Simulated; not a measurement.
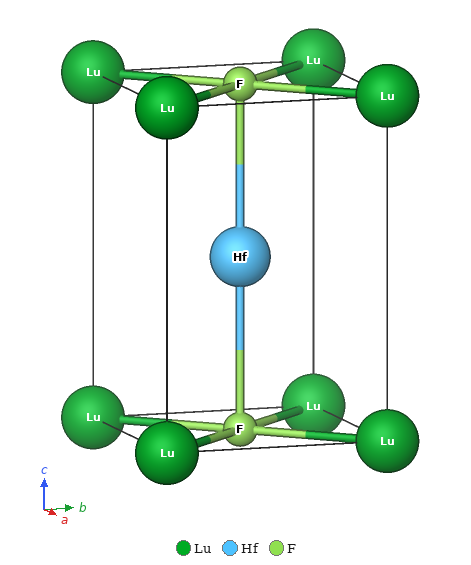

Ball-and-stick drawing of the structure, looking slightly off an axis. The conventional unit cell is drawn as a box. Cell: a = 3.34 Å, b = 3.34 Å, c = 5.03 Å, α = 90.00°, β = 90.00°, γ = 90.00°.

Starting structure: a structure type filled with these elements by a generator (whether the compound takes this form wasn't checked). Earlier steps of the study, as a rule a relaxation of our own, may have changed the cell and positions, so they can lie some per cent off the listed ones. It was run through an electronic-structure code as a DFT input.

### Give a description of the structure.

The stoichiometry is LuHfF. The lattice is primitive tetragonal and the space group P4/mmm (No. 123). Counting shared atoms by their share gives 1 Lu, 1 Hf, 1 F, or 3 atoms. The neighbours of Lu are four F in a square planar arrangement at about 2.4 Å. Hf is coordinated by two F in a linear arrangement at about 2.5 Å. F is coordinated by four Lu and two Hf in a distorted octahedral arrangement (about 2.4 Å to Lu, 2.5 Å to Hf). Not all metal-metal contacts are counted. The bonds build a three-dimensional framework.

Method used: DFT PBE, scalar-relativistic, plane waves, PAW. It ran with a cutoff energy of 420 eV, a 14×14×10 mesh of k-points, Gaussian smearing of 0.1 eV, no spin polarisation.

### Is it conducting or gapped at this level?

A metal: bands cross the Fermi level.

### What does a Bader analysis give?

Lu +1.09 e; Hf -0.13 e; F -0.96 e.

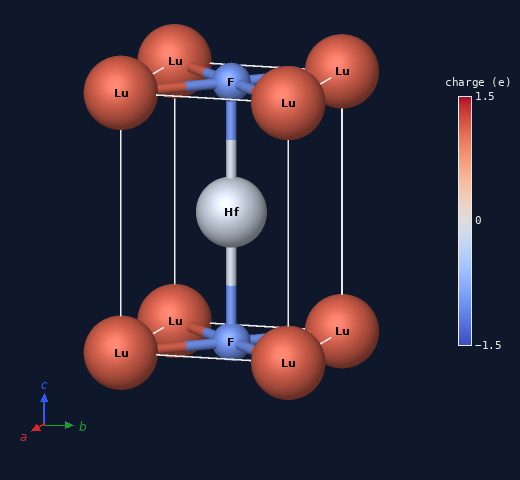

The atoms coloured by those charges. The run's cell of 3 atoms is drawn.

### Does this geometry sit at a stationary point of the energy?

Yes. All forces vanish to within 0.01 eV/Å. The pressure is 0.0 GPa, close to zero.

Time and hardware: the PBE single point behind this (3 atoms in its input) took 2.7 min on one thread of Intel Xeon at 2.5 GHz (Skylake/Cascade Lake), with a peak memory of 0.73 GiB. The command was `dft run input.yaml --threads 1 --pin off --max-ram 2560MiB --backend cpu --events-out ev --progress --plain --runs-dir out`. The host was shared with other jobs. The program was a development build.
